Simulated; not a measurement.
## Tc (P6_3/mmc, 2 atoms in the cell): heat capacity C_V against temperature, fitted and tested on a withheld row

System: Tc (P6_3/mmc, 2 atoms in the cell), 2 Tc in the cell. Cell as run: a = 2.723, b = 2.723, c = 4.360 Å, angles 90.0, 90.0, 120.0°, 2 atoms. From the study “Tc (P6_3/mmc, 2 atoms in the cell): phonons and vibrational spectra”.

Method: DFT PBEsol, scalar-relativistic, plane waves, PAW. Settings shared by all rows: cutoff 500 eV, 18×18×12 k-mesh, 6×6×4 q-mesh, Methfessel-Paxton occupations, smearing width 0.2 eV, PAW set dft. These are harmonic frequencies at zero temperature: anharmonic shifts, linewidths and thermal expansion are left out.

Harmonic thermodynamic functions per atom, from the density of states. Interpolated from a 6×6×4 q mesh.

Results; the value marked ? is withheld:

| temperature (K) | heat capacity C_V (J/mol-atom/K) |
| --- | --- |
| 0 | 0.00 |
| 50 | 5.62 |
| 100 | 15.59 |
| 200 | 21.96 |
| 300 | ? |
| 400 | 24.14 |
| 500 | 24.43 |
| 600 | 24.58 |
| 700 | 24.68 |
| 800 | 24.74 |
| 900 | 24.78 |
| 1000 | 24.81 |

**Question.** Choose a law, fit it, and give the withheld heat capacity C_V (temperature = 300 K).

**Law.** At high temperature the harmonic heat capacity approaches 3R as C_V = 3R (1 − Θ²/20T² + b/T⁴), a parabola in 1/T², with Θ the second-moment Debye temperature. Only rows above 0.85 × 3R are used. In symbols, C_V = c0 + c1 w + c2 w², w = 10⁴/T², with heat capacity C_V in J/mol-atom/K.

**Fit.** Least squares on 8 rows gives c0 = 24.9423, c1 = -13.09 and c2 = 4.642.

| temperature (K) | w | computed | fit | computed − fit |
| --- | --- | --- | --- | --- |
| 200 | 0.25 | 21.96 | 21.960 | 0.000 |
| 400 | 0.0625 | 24.14 | 24.142 | -0.002 |
| 500 | 0.04 | 24.43 | 24.426 | 0.004 |
| 600 | 0.027778 | 24.58 | 24.582 | -0.002 |
| 700 | 0.020408 | 24.68 | 24.677 | 0.003 |
| 800 | 0.015625 | 24.74 | 24.739 | 0.001 |
| 900 | 0.012346 | 24.78 | 24.781 | -0.001 |
| 1000 | 0.01 | 24.81 | 24.812 | -0.002 |

The intercept, 24.94, stands against 3R = 24.94 J/(mol K). From the linear term, Θ = √(−20 × 10⁴ c1 / c0) = 324 K.

**Prediction.** At temperature = 300 K, w = 0.11111, so the law predicts 23.545 J/mol-atom/K. The computed value is 23.55 J/mol-atom/K, within one unit of its last digit of the prediction. The row lies between fitted rows, so this is an interpolation. The miss is of the size of the rounding of the printed values.

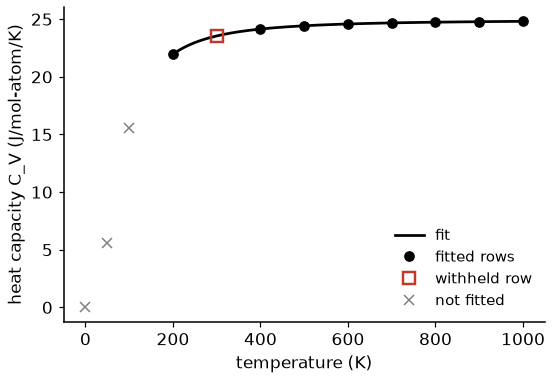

The rows, the fitted law and the withheld row.

The run (DFPT phonons, PBEsol, Tc, 2 atoms, k-mesh 18×18×12, cutoff 500 eV, q-mesh 6×6×4) took 10 min on 4 threads of Intel Xeon 6975P-C (Granite Rapids), shared host.

[Hosts, paths, dates, database ids (printed as entryN), source tags and the programs' standing remarks are cut or masked in the printed files.]
